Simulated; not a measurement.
CaS

Input file:

```
crystal:
  lattice:
    - [-0.1972030298, 2.81718614, 2.5072956646]
    - [2.6199831102, 0.0, 2.3100926348]
    - [2.81718614, 2.81718614, -0.1972030298]
  atoms:
    - { symbol: Ca, position: [0.0, 0.0, 0.0] }
    - { symbol: S, position: [0.5, 0.5, 0.5] }
basis:
  ecutwfc: 420
kpoints:
  mp_grid: { grid: [8, 8, 8] }
hamiltonian:
  xc: pbesol
  pseudopotentials: { kind: paw }
scf:
  occupations: { method: gaussian, width: 0.05 }
output:
  forces: true
  stress: true
  eigenvalues: true
  write_density: true
  write_potential: true
  elf: true
  volumetric_format: npy
```

Command:

```sh
dft run input.yaml --threads 1 --pin off --max-ram 2048MiB --backend cpu --events-out ev --progress --plain --runs-dir out
```

Below, planes, directions and counts refer to the conventional cell (a = 5.03 Å, b = 5.63 Å, c = 3.49 Å, α = 90.00°, β = 126.91°, γ = 90.00°).

Space group C2/m; changed on purpose from its base cell (engineering shear strain xz -0.1400, normal strain along z -0.1100); computed pressure about 12 GPa in this cell.

Computed with an electronic-structure code, DFT PBEsol, scalar-relativistic, plane waves, PAW.

The density is the valence pseudo-density of a PAW calculation; it isn't the true density close to the nuclei.

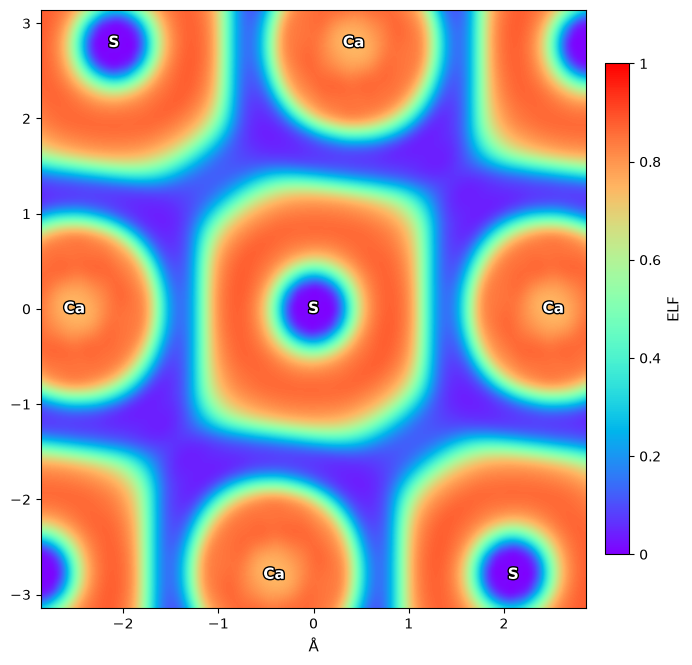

Figure 1. ELF on the (010) plane of the conventional cell.

Question: Describe what can be read from this map.

Answer:
- The plane passes through Ca and S nuclei.
- Ca–S (2.52 Å): the ELF peaks at about 0.85 in the valence shell of S, 0.8 Å from its nucleus, and is about 0.30 at the midpoint: an ionic contact with no shared pair.
- Ca–S (2.82 Å): the ELF peaks at about 0.85 in the valence shell of S, 0.8 Å from its nucleus, and is about 0.25 at the midpoint; a closed-shell, largely ionic contact.
- The features right at Ca lie inside the PAW spheres, where the map follows smoothed inner orbitals and isn't to be read closely.

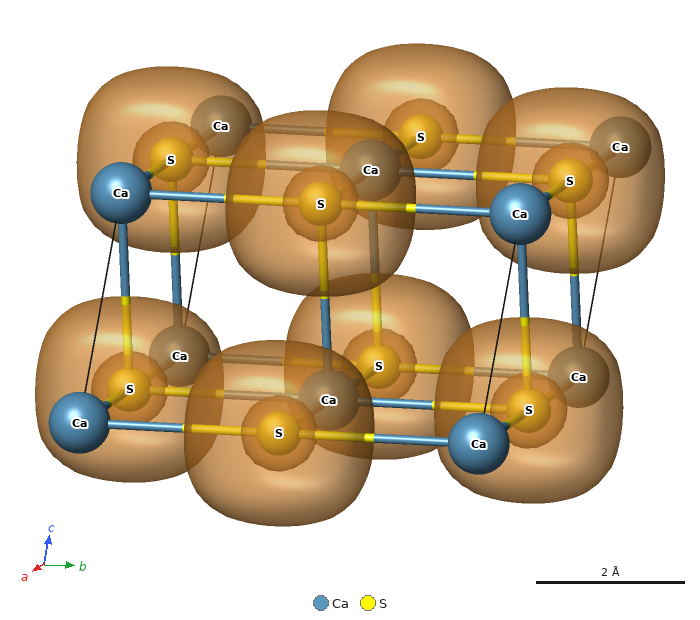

Figure 2. Isosurface of the electron localisation function at 0.65 (orange), seen slightly off an axis. Core shells and regions of very low density are left out. Sticks mark near contacts.

Question: Describe the localisation domains.

Answer: At this value the surface marks out two regions wrapped around S (the valence shell of each), counted in one cell of 4 atoms. Regions shared between cells count once.

Question: Metal or insulator at this level of theory?

Answer: It is gapped, with a Kohn–Sham gap of 1.1 eV on the k-point mesh, an upper bound to the gap of this method.

The PBEsol single point behind this (2 atoms in its input) took 8.3 s on one thread of Arm Neoverse N1, with a peak memory of 0.34 GiB. The host was shared, and the program was a development build.
